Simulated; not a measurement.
# The AlP/InP superlattice along [001]: levels across the interface, part 2 of 3

Wanted: how the levels line up in the AlP/InP superlattice along [001]. Spin–orbit coupling is left out of the bands throughout.

DFT, LDA, plane-wave PAW, scalar-relativistic; PAW set soft_1.

So far: The structure; Relaxing the atoms.

**3. Layer-resolved bands, DOS and potential**

The main run: states along the in-plane path, weighed by the side they lie on, with the projected DOS and the planar potential.

Input file input.yaml:

```yaml
crystal:
  lattice:
    - [4.0718743995, 0.0, 0.0]
    - [0.0, 4.0718743995, 0.0]
    - [0.0, 0.0, 21.904927777]
  atoms:
    - { symbol: Al, position: [0.0, 0.0, -0.0051971795] }
    - { symbol: P, position: [0.5, 0.0, 0.0525190394] }
    - { symbol: Al, position: [0.5, 0.5, 0.1102925194] }
    - { symbol: P, position: [0.0, 0.5, 0.1680778799] }
    - { symbol: Al, position: [0.0, 0.0, 0.2258617269] }
    - { symbol: P, position: [0.5, 0.0, 0.2836399215] }
    - { symbol: Al, position: [0.5, 0.5, 0.3413623738] }
    - { symbol: P, position: [0.0, 0.5, 0.3981615694] }
    - { symbol: In, position: [0.0, 0.0, 0.4661442864] }
    - { symbol: P, position: [0.5, 0.0, 0.5334459098] }
    - { symbol: In, position: [0.5, 0.5, 0.600765412] }
    - { symbol: P, position: [0.0, 0.5, 0.6680912536] }
    - { symbol: In, position: [0.0, 0.0, 0.7354139852] }
    - { symbol: P, position: [0.5, 0.0, 0.8027337195] }
    - { symbol: In, position: [0.5, 0.5, 0.8700300255] }
    - { symbol: P, position: [0.0, 0.5, 0.9380094718] }
kpoints:
  mp_grid: { grid: [6, 6, 2] }
scf:
  occupations: { method: fermi_dirac, width: 0.02 }
  n_extra_bands: 19
hamiltonian:
  xc: lda
  pseudopotentials: { kind: paw, paw: { folder: soft_1 }, xc_functional: pbe }
output:
  forces: true
  stress: true
  write_potential: true
  volumetric_format: []
  dos:
    projected: true
    de: 0.05
    e_range: [-30, 12]
    nscf_kmesh: { grid: [10, 10, 2] }
    method: { smearing: { sigma: 0.1, scheme: gaussian } }
  eigenstates:
    kpoints:
      - [0.5, 0.5, 0.0]
      - [0.46428571, 0.46428571, 0.0]
      - [0.42857143, 0.42857143, 0.0]
      - [0.39285714, 0.39285714, 0.0]
      - [0.35714286, 0.35714286, 0.0]
      - [0.32142857, 0.32142857, 0.0]
      # [... 26 more points ...]
      - [0.5, 0.4, 0.0]
      - [0.5, 0.45, 0.0]
    e_range: [-8.0, 6.0]
    unfold:
      supercell_matrix: [[1, 0, 0], [0, 1, 0], [0, 0, 1]]
      layers: { axis: 3, edges: [0.11294, 0.29058, 0.60323, 0.79058] }
```

On the command line:

```bash
$ dft run input.yaml --threads 4 --pin off --max-ram 11264MiB --backend cpu --events-out ev --progress --plain --runs-dir out
```

Numbers of over 12 decimals in the logs are rounded to 6 here.

Log:

```text
Warning: the atoms were moved onto the symmetric positions of the space group found under crystal.symmetry.tolerance 1.0e-5 (fractional; no operation is sought that the atoms, as they stand in a round, miss by more than twice it, and no atom is moved by as much as it), and the run uses the moved positions. Before a round's move an operation carried an atom to 3.23e-4 Å from where it should land, the largest such dist [...]
[...]
Crystal: 16 atoms, lattice volume = 363.187 Å³
Basis set: ecut = 420 eV, 7129 PW (Γ)
Bands: 71, of which v1, the nominal top of the filled ones, is band 52 counted from 1 (51 counted from 0)
Symmetry: 8 space group operations
[...]
k-points: 20 of 72
[...]
SCF iter   1: F=—  HF=-29696.665659 eV  |F-HF|=—  |Δ(HF+E_count)|=         —  Δρ=3.80e-2  dr2=7.84e0  ethr=3.10e-3  ⟨swp⟩=9.1  Hψ=7405  notcnv=0  defer=46
[...]
SCF iter   8: F=-29694.165803 eV  HF=-29694.165803 eV  |F-HF|=7.60e-9  |Δ(HF+E_count)|=   8.60e-9  Δρ=1.63e-6  dr2=1.24e-8  ethr=9.62e-11  ⟨swp⟩=22.8  Hψ=13230  notcnv=0
SCF 1 converged in 8 iterations: F = -29694.165803 eV  dr2 = 1.24e-8
[...]
NSCF: frozen V_eff on 42 k-points
[...]
SCF converged after 8 iterations
Free energy (F): -29694.165803 eV
[...]
Internal energy: -29694.165803 eV  (E = F + TS)
E sigma→0 (E₀):  -29694.165803 eV
Fermi energy:    6.541538 eV
[...]
--- Forces (eV/Å), atoms counted from 1 ---
  atom   1  Al     0.00000000    -0.00000000    -0.00020494
  atom   2  P     -0.00000000    -0.00000000    -0.00045023
  atom   3  Al     0.00000000     0.00000000     0.00043780
  atom   4  P     -0.00000000    -0.00000000     0.00000000
  atom   5  Al     0.00000000     0.00000000    -0.00043780
  atom   6  P     -0.00000000     0.00000000     0.00045023
  atom   7  Al     0.00000000     0.00000000     0.00020494
  atom   8  P     -0.00000000     0.00000000     0.00009011
  atom   9  In     0.00000000     0.00000000    -0.00017453
  atom  10  P     -0.00000000    -0.00000000     0.00095222
  atom  11  In     0.00000000    -0.00000000    -0.00062612
  atom  12  P     -0.00000000     0.00000000     0.00000000
  atom  13  In     0.00000000     0.00000000     0.00062612
  atom  14  P     -0.00000000     0.00000000    -0.00095222
  atom  15  In     0.00000000     0.00000000     0.00017453
  atom  16  P     -0.00000000    -0.00000000    -0.00009011
  max |Σ_I F_I| component: 1.07e-16 eV/Å
--- Stress (GPa, compression-positive) ---
       -2.319958       0.000000       0.000000
        0.000000      -2.319958       0.000000
        0.000000       0.000000      -0.000256
  P = ⅓ Tr σ = -1.5467 GPa (-15.467 kbar)
--- Band table (eV; the first three rows and the last of 20) ---
  k-point 0: bands = [... 48 lower, 5.4594, 6.0311, 6.0553, 6.0553, 7.0123, 7.3080, 7.4412, 7.7423, ... 15 higher]
  k-point 1: bands = [... 48 lower, 5.6152, 5.6558, 6.0164, 6.0164, 7.0413, 7.2827, 7.5834, 7.8446, ... 15 higher]
  k-point 2: bands = [... 48 lower, 5.5475, 5.6621, 5.6887, 5.9737, 7.4215, 7.9487, 8.1085, 8.3569, ... 15 higher]
  k-point 19: bands = [... 48 lower, 3.7515, 3.7638, 3.7823, 3.7823, 7.8124, 7.8282, 7.9897, 8.0168, ... 15 higher]
```

Run time: 43 s. Hardware: 4 threads of Intel Xeon Platinum 8488C (Sapphire Rapids), shared host; peak memory 1.4 GiB.

Reading the cycles: dr2 is the Hartree energy of the density residual (eV), the measure of convergence; HF is the Harris–Foulkes estimate of the energy, which meets the free energy F at convergence.

Numbers from this step:

| Property | Result |
| --- | --- |
| symmetry operations | 8 |
| gap on the k-mesh | 0.9570 eV |
| zero of energy | valence-band maximum |
| share of occupied states in no projected shell | 0.0039 of the occupied states in the window |

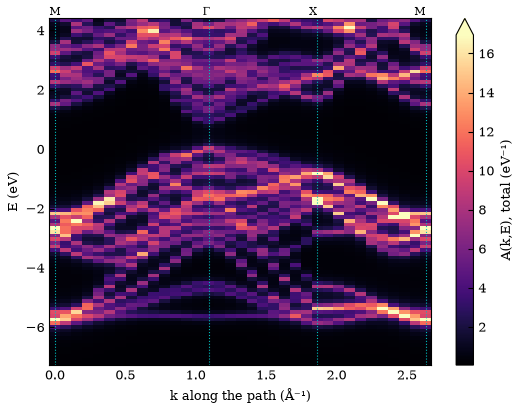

A(k,E), total over k along the path and E. Zero: valence-band maximum.

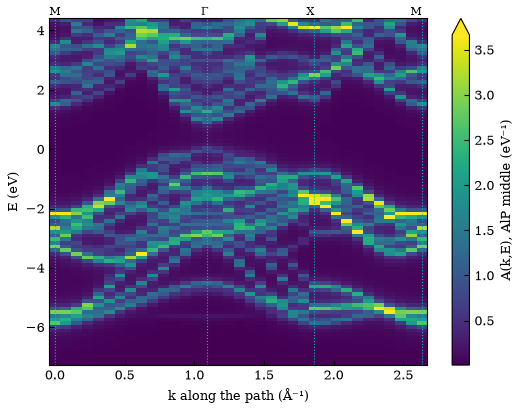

A(k,E), AlP middle over k along the path and E. Zero: valence-band maximum.

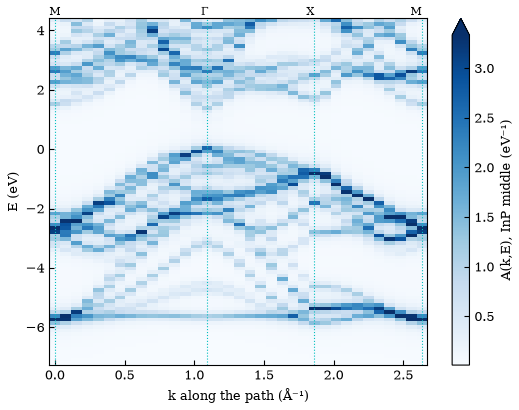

A(k,E), InP middle over k along the path and E. Zero: valence-band maximum.

Peaks of A(k,E) at the labelled points: for each region the eleven nearest the zero at most, each over 6 % of that point's highest, less those above the energy where the solved bands run out; weight and spread sum the levels within three half widths or 0.3 eV, so near peaks share levels. Peaks of the spectral function, the first 40 of 86 rows:

```
point   weight on  E (eV)  A (1/eV)  weight near the peak  rms spread of levels (eV)
    M       total   -3.29     9.438                     4                      0.122
    M       total   -3.05     10.36                     4                      0.122
    M       total   -2.69     29.87                     8                      0.028
    M       total   -2.19     16.62                     4                      0.005
    M       total    1.53     8.195                     2                          0
    M       total    2.25     8.689                     2                          0
    M       total    2.67     16.31                     4                      0.006
    M       total    3.25     9.562                     4                      0.097
    M       total    3.43     9.438                     4                      0.097
    M  AlP middle   -5.49     2.939                 0.973                        0.1
    M  AlP middle   -3.29     3.014                 1.226                      0.121
    M  AlP middle   -3.05     2.613                 1.226                      0.121
    M  AlP middle   -2.69     3.381                 0.866                      0.028
    M  AlP middle   -2.19     4.036                 0.995                      0.005
    M  AlP middle    1.53     1.801                 0.444                          0
    M  AlP middle    2.25     1.145                 0.256                          0
    M  AlP middle    2.67      2.68                 0.659                      0.005
    M  AlP middle    3.43     2.315                 0.715                      0.082
    M  InP middle   -3.29     0.589                 0.288                      0.114
    M  InP middle   -3.05     1.198                 0.288                      0.114
    M  InP middle   -2.67     7.883                 2.025                      0.015
    M  InP middle   -2.21     2.005                 0.454                      0.005
    M  InP middle    1.53     1.197                 0.288                          0
    M  InP middle    2.25     1.907                 0.444                          0
    M  InP middle    2.67     3.294                 0.805                      0.004
    M  InP middle    3.25     2.347                 0.777                       0.09
    M  InP middle    3.43     1.343                 0.777                       0.09
    Γ       total   -2.13     9.075                     2                          0
    Γ       total   -1.67     10.74                     5                      0.093
    Γ       total   -1.51     13.17                     6                      0.118
    Γ       total   -0.81     9.299                     4                      0.114
    Γ       total   -0.59     9.315                     4                      0.114
    Γ       total   -0.01     12.08                     3                      0.011
    Γ       total    0.97     4.694                     2                      0.148
    Γ       total    1.27     5.846                     2                      0.067
    Γ       total    1.37     5.897                     2                      0.067
    Γ       total    1.71     8.386                     2                      0.017
    Γ       total    2.21     5.793                     3                      0.118
    Γ  AlP middle   -2.13     1.346                 0.281                          0
    Γ  AlP middle   -1.69     1.909                 0.781                      0.091
```

The DOS has structure finer than the step of the table below, so its rows give means over 1 eV, whole bins alone (the curve runs from -16.0 to 4.06 eV). Peaks (eV: height): total -13.9: 123, -5.6: 15.3; P 3p -5.5: 7.53, -1.9: 9.82, -1.2: 9.45, -0.9: 7.84; P 3s -14.2: 1.59, -9.6: 7.53, 2.8: 1.84; Al 3p -9.6: 1.98, -1.9: 1.85, 2.8: 2.39, 3.3: 2.00; In 5p -9.2: 1.58, -2.6: 1.66, -2.3: 1.92, 2.8: 2.33.

DOS against E, zero at the valence-band maximum; means over each step; 7 of 8 lines; values in states/eV/cell:

```
E (eV)   total     P 3p     P 3s    Al 3p    In 5p    In 5s    Al 3s
   -15  0.0139   1.9e-5   7.5e-4        0   1.4e-4   1.7e-5        0
   -14    40.0    0.265    0.391   0.0137   0.0757   0.0168  0.00397
   -13       0        0        0        0        0        0        0
   -12   0.165  0.00192   0.0854  0.00781  0.00456   0.0224   0.0420
   -11    3.13   0.0977     1.56    0.390    0.255    0.366    0.413
   -10    8.80    0.217     5.04     1.38    0.884    0.562    0.477
    -9    3.90   0.0445     2.43    0.315    0.744    0.131   0.0371
    -8       0        0        0        0        0        0        0
    -7       0        0        0        0        0        0        0
    -6    3.75     1.86   0.0860    0.146    0.176     1.10    0.353
    -5    7.89     4.04    0.486    0.443    0.318     1.16     1.36
    -4    3.38     1.85    0.344    0.400    0.166    0.307    0.271
    -3    9.38     5.78    0.277     1.45     1.27    0.244    0.257
    -2    12.8     8.73    0.207     1.63     1.66    0.201    0.173
    -1    9.48     7.24   0.0874    0.733     1.12   0.0802   0.0565
     0    1.36     1.15  0.00732   0.0400    0.125  0.00418  0.00365
     1   0.237   0.0226   0.0334    0.108  0.00904  0.00817   0.0309
     2    5.18    0.799    0.854     1.07    0.792    0.599    0.495
     3    11.4     2.46     1.33     1.86     1.71     1.39     1.04
```

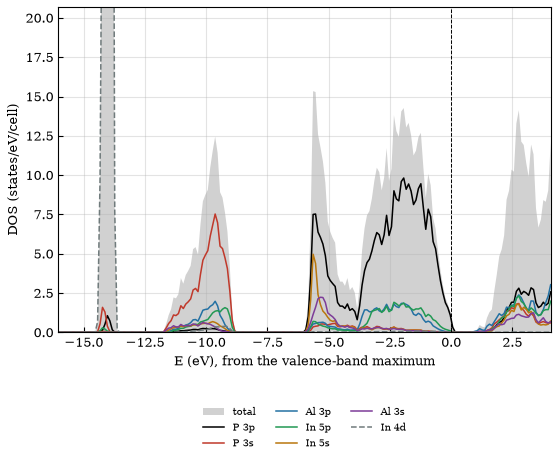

DOS against E. The peaks of deep states run off the scale.

Simulated valence spectra by photon energy, shown to 13 eV, since a deeper line would dwarf them at some energies; the 100 % can be that line's tail at the edge; this run's widths, added to any smearing of the DOS itself: Gaussian 0.2 eV, Lorentzian 0.1 eV plus 0.03 an eV of depth. The intensity by binding energy, zero at the valence-band maximum; values in % of the maximum within 13 eV:

```
binding energy (eV)  21.2 eV  40.8 eV  1486.7 eV  2150 eV  5414.7 eV
                  0     11.4     4.11       3.43     3.34       2.25
                  2     99.1     31.9       26.4     27.2       23.5
                  4     20.4     11.2       12.6     14.6       16.7
                  6     12.6     7.53       10.0     12.1       16.2
                  8     1.61     5.30       6.16     6.83       5.93
                 10     19.9     48.9       65.8     79.0       86.7
                 12        -     29.5       30.5     31.3       19.2
```

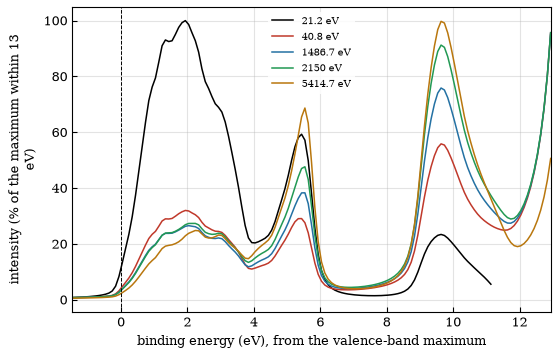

Intensity against binding energy.

Maxima picked by a test of local sharpness, so broad peaks and shoulders can be missing; peaks within 0.45 eV of a curve's cut are left out. Valence peaks, by row:

```
photon energy (eV)  binding energy (eV)  height (% of the maximum within 13 eV)  main shell  its share (%)
              21.2                9.611                                   23.39        P 3s          43.27
              21.2                5.411                                    59.3        P 3p          80.49
              21.2                1.911                                     100        P 3p          82.64
              21.2                1.361                                   93.06        P 3p          84.25
              40.8                14.01                                    1288       In 4d          99.74
              40.8                9.661                                   55.94        P 3s          63.01
              40.8                5.411                                   29.22        P 3p          41.59
              40.8                1.961                                   32.03        P 3p          65.44
              1487                14.01                                    1284       In 4d          99.65
              1487                9.661                                   75.97        P 3s           70.1
              1487                5.511                                    38.7       In 5s          42.96
              1487                2.011                                   26.55        P 3p          50.57
              2150                14.01                                    1281       In 4d          99.57
              2150                9.661                                   91.39        P 3s          72.02
              2150                5.511                                      48       In 5s          51.46
              2150                2.961                                   23.89        P 3p          30.38
              2150                2.211                                   27.35        P 3p          37.33
              2150                2.061                                   27.35        P 3p          39.51
              5415                14.01                                   665.6       In 4d          99.06
              5415                9.661                                     100        P 3s          75.37
              5415                5.511                                   68.73       In 5s          71.17
              5415                2.961                                   23.27       In 5p           30.9
              5415                2.261                                    24.9       In 5p          36.23
```

The planar mean, electrostatic potential oscillates, so the rows of the table below give means over windows of 1 Å about each position, cut where the curve ends. Its maxima inside the range that stand out by 2 % of the span (Å: eV): 2.5: -0.257, 5.0: -0.210, 7.4: -0.235, 9.3: -2.34, 11.0: -2.40, 12.4: -2.39, 14.0: -2.39, 15.3: -2.36, 16.9: -2.36, 18.3: -2.36, 19.9: -2.30. Its minima: 1.2: -4.39, 3.7: -4.39, 6.3: -4.37, 8.6: -4.17, 10.2: -4.40, 11.7: -3.86, 13.1: -4.40, 14.6: -3.85, 16.1: -4.39, 17.5: -3.84, 19.1: -4.38, 20.6: -4.17.

From the valence-band maximum. The planar mean, electrostatic potential by z; means over each step:

```
z (Å)  planar mean, electrostatic potential (eV)
    0                                      -1.39
    1                                      -3.90
    2                                      -1.73
    3                                      -2.35
    4                                      -3.59
    5                                     -0.934
    6                                      -3.81
    7                                      -1.97
    8                                      -2.19
    9                                      -3.37
   10                                      -3.78
   11                                      -3.00
   12                                      -3.18
   13                                      -3.84
   14                                      -2.99
   15                                      -3.13
   16                                      -3.90
   17                                      -2.99
   18                                      -3.09
   19                                      -3.92
   20                                      -3.05
   21                                      -3.13
```

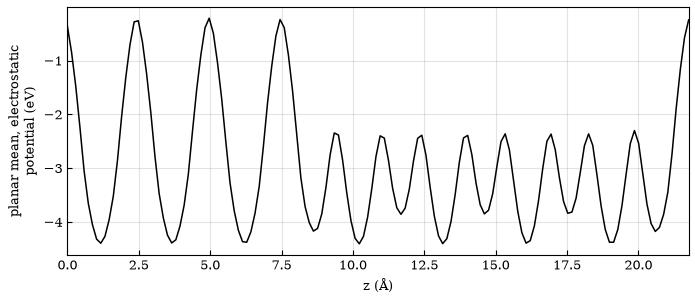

Planar mean, electrostatic potential, plotted against z.

The intensity has structure finer than the step of the table below, so its rows give means over 1 eV, whole bins alone (the curve runs from -16.0 to 1.46 eV). Peaks (eV: height): Al K-beta -9.8: 70.5, -2.0: 99.9; Al K-beta, E along x -9.8: 76.8, -2.1: 104; Al K-beta, E along y -9.8: 76.8, -2.1: 104; Al K-beta, E along z -9.8: 57.8, -1.9: 93.0; Al L2,3 -10.1: 26.5, -5.3: 99.2.

Shapes are the site's partial DOS without matrix elements, which overweights lines from ligand s bands. Table of intensity by emission energy less the core level's binding energy, zero at the valence-band maximum; means over each step; 7 of 10 lines; values in % of the unpolarised maximum:

```
emission energy less the core level's binding energy (eV)  Al K-beta  Al K-beta, E along x  Al K-beta, E along y  Al K-beta, E along z  Al L2,3  P K-beta  P K-beta, E along x
                                                      -15       1.05                  1.11                  1.11                 0.907    0.206     0.851                0.842
                                                      -14       1.85                  1.98                  1.98                  1.59    0.450      2.11                 2.10
                                                      -13       2.55                  2.72                  2.72                  2.21    0.645     0.992                0.999
                                                      -12       6.87                  7.32                  7.32                  5.96     4.26     0.919                0.928
                                                      -11       28.1                  30.0                  30.0                  24.2     20.0      1.82                 1.84
                                                      -10       62.6                  67.8                  67.8                  52.0     22.9      2.76                 2.77
                                                       -9       29.5                  30.9                  30.9                  26.9     4.39      2.13                 2.15
                                                       -8       6.44                  6.72                  6.72                  5.86    0.956      2.36                 2.42
                                                       -7       4.66                  4.85                  4.85                  4.28     1.30      4.94                 5.12
                                                       -6       13.9                  14.4                  14.4                  12.9     22.9      24.7                 25.8
                                                       -5       27.3                  27.1                  27.1                  27.7     67.8      42.7                 44.1
                                                       -4       36.1                  36.4                  36.4                  35.6     17.1      34.9                 35.6
                                                       -3       84.5                  88.6                  88.6                  76.4     14.5      67.8                 69.6
                                                       -2       94.9                  98.6                  98.6                  87.5     9.91      95.7                 95.6
                                                       -1       50.3                  49.6                  49.6                  51.6     3.48      79.6                 75.3
                                                        0       10.1                  9.96                  9.96                  10.4    0.413      24.9                 23.3
```

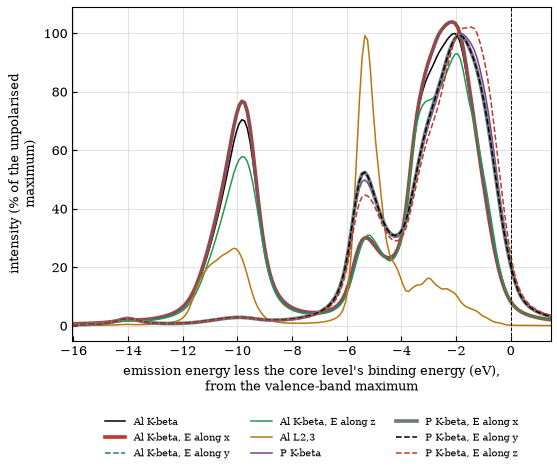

Intensity against emission energy less the core level's binding energy.

(Continued in part 3 of 3.)

[Logs are printed without paths, hosts, clocks, repeated set-up lines and the standing remarks that a program may print on its own settings, such as how far it seeks lower states.]

[Hosts, paths, dates, database ids (printed as entryN), source tags and the programs' standing remarks are cut or masked in the printed files.]

[Maps of the electrostatic potential energy from the program leave out the sawtooth potential of an applied field or a dipole correction, so their vacuum need not be flat; work functions include it.]
